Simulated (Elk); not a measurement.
# Cost against accuracy in the optics of BeSe, part 2 of 2

Settings are changed, step by step, from a base run on BeSe. The cell comes from an older database entry, whose edges can differ from later determinations, mostly by under a per cent.

Elk 11.2.3 (patched build); DFT, LDA, all-electron APW+lo, Dirac cores, scalar-relativistic bands, independent-particle optical response without local fields.

So far. Step 8 (Ground state with TB-mBJ): With TB-mBJ the gap on the mesh is 3.50 eV, against 2.44 eV in the first ground state. Step 9 (Functional TB-mBJ): ε∞ goes from 6.65 to 5.50 and the main peak goes from 6.07 to 6.88 eV, at 3.7 times the base run's time with the bands' step included (this step alone took 2.4 s, against 2.3 s).

The database entry behind the starting cell differs from later determinations by our own check (about 1.3 % short), so it need not match the best structure at ambient conditions.

### Step 10. RPA with local fields, TB-mBJ

This step: DFT, mBJ, all-electron APW+lo, Dirac cores, scalar-relativistic bands, RPA, optical limit (Elk 11.2.3 (patched build)).

Contents of elk.in:

```
tasks
  320

fxctype
  1

gmaxrf
  2.0

optcomp
  1 1

xctype
  100 208 12

metagga
  .true.

nempty
  12

lorbcnd
  .true.

rgkmax
  7.0

swidth
  0.0055124

wplot
  400 100 0
  0.0 0.58799

sppath
  './'

avec
  0.000000000000 4.790455725926 4.790455725926
  4.790455725926 0.000000000000 4.790455725926
  4.790455725926 4.790455725926 0.000000000000

atoms
  2
  'Se.in'
  1
  0.750000000000 0.750000000000 0.750000000000   0.000 0.000 0.000
  'Be.in'
  1
  0.000000000000 0.000000000000 0.000000000000   0.000 0.000 0.000

ngridk
  11 11 11
```

On the command line:

```bash
> OMP_NUM_THREADS=4 elk
```

Numbers of over 12 decimals in the logs are rounded to 6 here.

Output:

```text
┌─────────────────────────────────┐
│ Elk code version 11.2.3 started │
└─────────────────────────────────┘

Info(readinput): parameters set by metagga option
 lmaxi : 2
 gmaxvr :    16.00000000
 nrmtscf :    3.000000000
 msmgmt : 4
 epspot :    1000000.000
 epsengy :   0.1000000000E-05
 rminall :   0.1000000000E-04

┌────────────────────┐
│ Current task : 320 │
└────────────────────┘
Info(checkmt): changed muffin-tin radius of species 1 (Se) from   2.4000 to   2.3421
Info(checkmt): changed muffin-tin radius of species 2 (Be) from   1.8000 to   1.7566

Info(findsymcrys): atomic basis shift (lattice) :
  0.2500000000      0.2500000000      0.2500000000
See GEOMETRY.OUT for new atomic positions

Info(tddftlr):
 Dielectric tensor written to EPSILON_TDDFT_ij.OUT
 Inverse written to EPSINV_TDDFT_ij.OUT
 Macroscopic part written to EPSM_TDDFT_ij.OUT
 for components
  i = 1, j = 1

 Faraday angle parameters Δδ and Δβ written to FARADAY.OUT
 MOKE Kerr angle written to KERR_TDDFT.OUT
 Magnetic linear dichroism (MLD) spectrum written to MLD.OUT

 Note that the q-vector is zero and therefore the head of the
 tensor is a 3 × 3 matrix and the wings are 3 × ngrf matrices

┌──────────────────┐
│ Elk code stopped │
└──────────────────┘
```

It took 4.3 min on 4 threads of Arm Neoverse N1, shared host; peak memory 0.09 GiB.

This step gave:

* electronic dielectric constant ε∞, mean over x, y and z (by symmetry where fewer were run): 4.780
* main peak of Im epsilon, first axis: 6.942 eV

TB-mBJ gaps from this build of Elk lie 0.1 to 0.25 eV off published all-electron values in test cases.

The runs together. Table of Im ε by photon energy; read off at these points:

| photon energy (eV) | functional TB-mBJ | RPA with local fields, TB-mBJ |
| --- | --- | --- |
| 0.0 | 0 | - |
| 1.0 | 0.0244 | 0.0192 |
| 2.0 | 0.0553 | 0.0433 |
| 3.0 | 0.105 | 0.0812 |
| 4.0 | 0.207 | 0.158 |
| 5.0 | 0.544 | 0.406 |
| 6.0 | 6.61 | 4.68 |
| 7.0 | 18.4 | 14.7 |
| 7.7 | 15.7 | 11.8 |
| 8.0 | 11.9 | 11.0 |
| 9.0 | 4.71 | 4.34 |
| 10.0 | 4.63 | 4.70 |
| 11.0 | 1.96 | 2.17 |
| 12.0 | 2.22 | 2.14 |
| 13.0 | 1.65 | 2.02 |
| 14.0 | 1.11 | 1.43 |
| 15.0 | 0.799 | 0.867 |

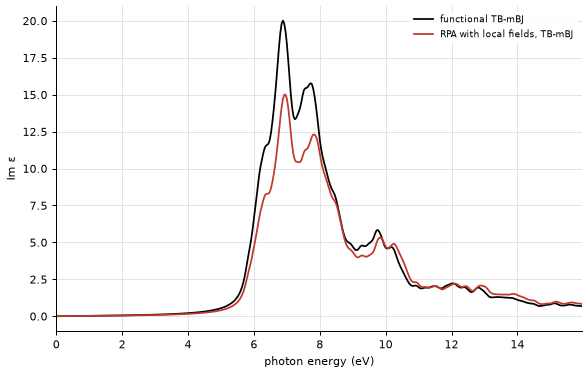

Im ε, plotted against photon energy.

Against “functional TB-mBJ”: ε∞ goes from 5.50 to 4.78 and the main peak goes from 6.88 to 6.94 eV, at 3.5 times that run's time with the bands' step included (this step alone took 4.3 min, against 2.4 s).

### Step 11. Bootstrap kernel, TB-mBJ

This step: DFT, mBJ, all-electron APW+lo, Dirac cores, scalar-relativistic bands, linear-response TDDFT with the bootstrap kernel, optical limit (Elk 11.2.3 (patched build)).

elk.in: that of step 10 with these lines changed.

```diff
@@ -4,3 +4,3 @@
 fxctype
-  1
+  210
```

On the command line:

```bash
> OMP_NUM_THREADS=4 elk
```

Output:

```text
┌─────────────────────────────────┐
│ Elk code version 11.2.3 started │
└─────────────────────────────────┘

Info(readinput): parameters set by metagga option
 lmaxi : 2
 gmaxvr :    16.00000000
 nrmtscf :    3.000000000
 msmgmt : 4
 epspot :    1000000.000
 epsengy :   0.1000000000E-05
 rminall :   0.1000000000E-04

┌────────────────────┐
│ Current task : 320 │
└────────────────────┘
Info(checkmt): changed muffin-tin radius of species 1 (Se) from   2.4000 to   2.3421
Info(checkmt): changed muffin-tin radius of species 2 (Be) from   1.8000 to   1.7566

[...]
Info(tddftlr): done 10 bootstrap iterations
 head of matrix v⁻¹⸍² f_xc v⁻¹⸍² :   0.1527674413
  multiplied by -4π gives α :   -1.919732286

Info(tddftlr):
 Dielectric tensor written to EPSILON_TDDFT_ij.OUT
 Inverse written to EPSINV_TDDFT_ij.OUT
 Macroscopic part written to EPSM_TDDFT_ij.OUT
 for components
  i = 1, j = 1

 Faraday angle parameters Δδ and Δβ written to FARADAY.OUT
 MOKE Kerr angle written to KERR_TDDFT.OUT
 Magnetic linear dichroism (MLD) spectrum written to MLD.OUT

 Note that the q-vector is zero and therefore the head of the
 tensor is a 3 × 3 matrix and the wings are 3 × ngrf matrices

┌──────────────────┐
│ Elk code stopped │
└──────────────────┘
```

It took 4.4 min on 4 threads; peak memory 0.09 GiB.

This step gave:

| Quantity | Value |
| --- | --- |
| electronic dielectric constant ε∞, mean over x, y and z (by symmetry where fewer were run) | 5.367 |
| main peak of Im epsilon, first axis | 6.730 eV |

TB-mBJ gaps from this build of Elk lie 0.1 to 0.25 eV off published all-electron values in test cases.

The Im ε has structure finer than the step of the table below, so its rows give means over 1 eV, whole bins alone (the curve runs from 0.0400 to 16.0 eV). Peaks (eV: height): RPA with local fields, TB-mBJ 7.0: 15.0, 7.8: 12.3; bootstrap kernel, TB-mBJ 6.7: 19.3.

The runs together. The Im ε by photon energy; means over each step:

| photon energy (eV) | RPA with local fields, TB-mBJ | bootstrap kernel, TB-mBJ |
| --- | --- | --- |
| 1 | 0.0194 | 0.0261 |
| 2 | 0.0438 | 0.0602 |
| 3 | 0.0826 | 0.118 |
| 4 | 0.164 | 0.252 |
| 5 | 0.462 | 0.871 |
| 6 | 4.80 | 11.1 |
| 7 | 11.8 | 14.1 |
| 8 | 10.3 | 8.10 |
| 9 | 4.82 | 3.73 |
| 10 | 4.70 | 3.89 |
| 11 | 2.37 | 1.93 |
| 12 | 2.02 | 1.78 |
| 13 | 1.77 | 1.57 |
| 14 | 1.35 | 1.20 |
| 15 | 0.894 | 0.817 |

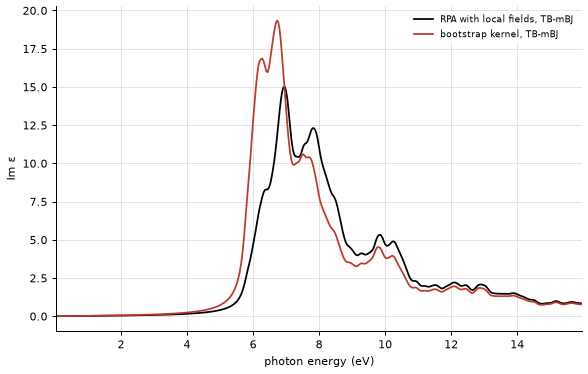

Im ε, plotted against photon energy.

Against “RPA with local fields, TB-mBJ”: ε∞ goes from 4.78 to 5.37 and the main peak goes from 6.94 to 6.73 eV, at about the same cost with the bands' step included (this step alone took 4.4 min, against 4.3 min).

### Step 12. Ground state with TB-mBJ and spin-orbit coupling

This step: DFT, mBJ, all-electron APW+lo, Dirac cores, scalar-relativistic bands with second-variational spin-orbit coupling, ground state (Elk 11.2.3 (patched build)).

elk.in: that of step 11 with these lines changed.

```diff
@@ -1,12 +1,4 @@
 tasks
-  320
-
-fxctype
-  210
-
-gmaxrf
-  2.0
-
-optcomp
-  1 1
+  1
+  120
 
@@ -27,8 +19,16 @@
 
+spinorb
+  .true.
+
+cmagz
+  .true.
+
 swidth
-  0.0055124
+  0.0018375
 
-wplot
-  400 100 0
-  0.0 0.58799
+maxscl
+  100
+
+epsengy
+  1e-05
```

On the command line:

```bash
> OMP_NUM_THREADS=4 elk
```

Output:

```text
tial                :  -0.5107143906E-21
 muffin-tins
  species : 1 (Se)
   atom 1                    :  -0.1948127287E-22
  species : 2 (Be)
   atom 1                    :   0.3128748726E-23
 total in muffin-tins        :  -0.1635252415E-22
 total moment                :  -0.5270669147E-21

Tran-Blaha '09 constant c :    1.219524246

┌─────────────────┐
│ Loop number : 2 │
└─────────────────┘

Energies :
 Fermi                       :     0.210722
 sum of occupied eigenvalues :     -1417.1376413997
[...]
total charge                :    38.00000000
 error                       :   0.1114916459E-02

Moments :
 interstitial                :   0.4377321096E-20
 muffin-tins
  species : 1 (Se)
   atom 1                    :  -0.1340056496E-21
  species : 2 (Be)
   atom 1                    :   0.6541005720E-23
 total in muffin-tins        :  -0.1274646439E-21
 total moment                :   0.4249856452E-20

Tran-Blaha '09 constant c :    1.219524084

┌──────────────────────────────┐
│ Self-consistent loop stopped │
└──────────────────────────────┘

Warning : core states of species 2 leak from the muffin-tin :   0.1097065205E-02

Wrote STATE.OUT
[key lines of the parts left out:]
total energy                :     -2353.8972801653
```

It took 71 s on 4 threads; peak memory 0.33 GiB.

This step gave:

* Fermi energy: 5.734 eV
* gap on the k-mesh: 3.372 eV
* direct gap on the mesh: 5.666 eV
* total moment: 4.25e-21 μB

With TB-mBJ and spin-orbit coupling the gap on the mesh is 3.37 eV, against 2.44 eV in the first ground state.

### Step 13. Spin-orbit coupling, TB-mBJ

Does spin-orbit coupling matter here? It needs spinor wave functions, so it costs several times more.

This step: DFT, mBJ, all-electron APW+lo, Dirac cores, scalar-relativistic bands with second-variational spin-orbit coupling, independent-particle optical response without local fields (Elk 11.2.3 (patched build)).

elk.in: that of step 12 with these lines changed.

```diff
@@ -1,4 +1,6 @@
 tasks
-  1
-  120
+  121
+
+optcomp
+  1 1
 
@@ -26,9 +28,7 @@
 swidth
-  0.0018375
+  0.0055124
 
-maxscl
-  100
-
-epsengy
-  1e-05
+wplot
+  400 100 0
+  0.0 0.58799
```

On the command line:

```bash
> OMP_NUM_THREADS=4 elk
```

Output:

```text
┌─────────────────────────────────┐
│ Elk code version 11.2.3 started │
└─────────────────────────────────┘

Info(readinput): parameters set by metagga option
 lmaxi : 2
 gmaxvr :    16.00000000
 nrmtscf :    3.000000000
 msmgmt : 4
 epspot :    1000000.000
 epsengy :   0.1000000000E-05
 rminall :   0.1000000000E-04

┌────────────────────┐
│ Current task : 121 │
└────────────────────┘

Warning(chksvso): spin-orbit splittings by the second variation are low [figures from our tests cut]: local-orbitals by j (lorbdm 7 and 8, zora) mend levels alone
Info(checkmt): changed muffin-tin radius of species 1 (Se) from   2.4000 to   2.3421
Info(checkmt): changed muffin-tin radius of species 2 (Be) from   1.8000 to   1.7566

Info(findsymcrys): atomic basis shift (lattice) :
  0.2500000000      0.2500000000      0.2500000000
See GEOMETRY.OUT for new atomic positions

Info(dielectric):
 dielectric tensor written to EPSILON_ij.OUT
 optical conductivity written to SIGMA_ij.OUT
 for components
  i = 1, j = 1

┌──────────────────┐
│ Elk code stopped │
└──────────────────┘
```

Wall time 8.9 s (4 threads); peak memory 0.04 GiB.

This step gave:

```
electronic dielectric constant ε∞, mean over x, y and z (by symmetry where fewer were run) : 5.500
main peak of Im epsilon, first axis                                                        : 6.861 eV
```

TB-mBJ gaps from this build of Elk lie 0.1 to 0.25 eV off published all-electron values in test cases.

The runs together. Table of Im ε by photon energy; read off at these points:

| photon energy (eV) | functional TB-mBJ | spin-orbit coupling, TB-mBJ |
| --- | --- | --- |
| 0.0 | 0 | 0 |
| 1.0 | 0.0244 | 0.0245 |
| 2.0 | 0.0553 | 0.0555 |
| 3.0 | 0.105 | 0.105 |
| 4.0 | 0.207 | 0.209 |
| 5.0 | 0.544 | 0.558 |
| 6.0 | 6.61 | 6.55 |
| 7.0 | 18.4 | 17.8 |
| 7.7 | 15.7 | 15.6 |
| 8.0 | 11.9 | 11.7 |
| 9.0 | 4.71 | 4.80 |
| 10.0 | 4.63 | 4.69 |
| 11.0 | 1.96 | 2.01 |
| 12.0 | 2.22 | 2.20 |
| 13.0 | 1.65 | 1.67 |
| 14.0 | 1.11 | 1.13 |
| 15.0 | 0.799 | 0.795 |

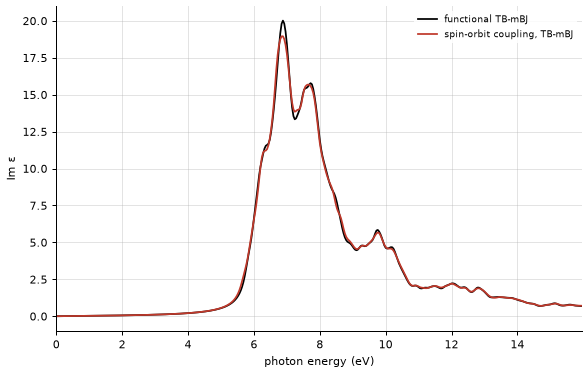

Im ε, plotted against photon energy.

Against “functional TB-mBJ”: ε∞ stays at 5.50 and the main peak goes from 6.88 to 6.86 eV, in 78 % of that run's time with the bands' step included (this step alone took 8.9 s, against 2.4 s). Some of the saving comes from restarting its ground state from the converged density.

### Step 14. The ladder

Times include the step that made the bands; memory is that of the last step alone.

Times are for 4 threads of Arm Neoverse N1, shared host. Results by setting:

| no. | run | electronic dielectric constant ε∞, mean over x, y and z (by symmetry where fewer were run) | main peak of Im epsilon, first axis (eV) | time | memory (GiB) |
| --- | --- | --- | --- | --- | --- |
| 1 | independent particles | 6.647 | 6.068 | 27 s | 0.03 |
| 2 | RPA with local fields | 5.858 | 6.135 | 3.2 min | 0.06 |
| 3 | bootstrap kernel | 6.495 | 5.967 | 3.1 min | 0.05 |
| 4 | functional PBE | 6.495 | 6.150 | 29 s | 0.03 |
| 5 | functional TB-mBJ | 5.497 | 6.881 | 1.7 min | 0.04 |
| 6 | RPA with local fields, TB-mBJ | 4.780 | 6.942 | 6 min | 0.09 |
| 7 | bootstrap kernel, TB-mBJ | 5.367 | 6.730 | 6.1 min | 0.09 |
| 8 | spin-orbit coupling, TB-mBJ | 5.500 | 6.861 | 79 s | 0.04 |

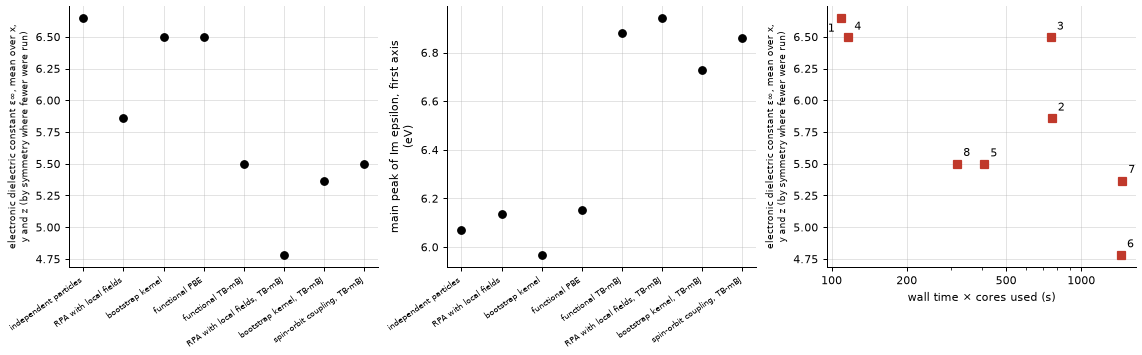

The series as plots; the last panel sets the first result against cost, with the runs numbered as in the table.

### Step 15. What came out

```
electronic dielectric constant ε∞, mean over x, y and z (by symmetry where fewer were run) (independent particles) : 6.65
main peak of Im epsilon, first axis                                                                                : 6.07 eV
```

What this shows: ε∞ moves most in “RPA with local fields, TB-mBJ” (-28 %), “bootstrap kernel, TB-mBJ, local fields included” (-19 %) and “functional TB-mBJ” (-17 %). It changes by under 1 % in “spin-orbit coupling, TB-mBJ, against functional TB-mBJ”. On the mesh the gap is 2.44 eV and the least direct gap 4.49 eV, so on this mesh the band edges lie at different points. With PBE the gap on the mesh is 2.59 eV, against 2.44 eV in the first ground state. With TB-mBJ the gap on the mesh is 3.50 eV, against 2.44 eV in the first ground state. With TB-mBJ and spin-orbit coupling the gap on the mesh is 3.37 eV, against 2.44 eV in the first ground state. Across the runs of step 14 the electronic dielectric constant ε∞, mean over x, y and z (by symmetry where fewer were run) runs from 4.78 (RPA with local fields, TB-mBJ) to 6.65 (independent particles), while the wall time spans a factor of 13. In the base spectrum excitons and phonon-assisted transitions are missing, and so are local fields; LDA gaps are as a rule too small, which pulls the onset down and ε∞ up. Long-range and bootstrap kernels model the attraction of electron and hole only roughly. The sum runs over mesh points, so small or evenly spaced maxima can still be ripples of the mesh.

[Machine, clock and banner lines and Python warnings are left out of the logs.]

[Logs are printed without paths, hosts, clocks, repeated set-up lines and the standing remarks that a program may print on its own settings, such as how far it seeks lower states.]

[Hosts, paths, dates, database ids (printed as entryN), source tags and the programs' standing remarks are cut or masked in the printed files.]
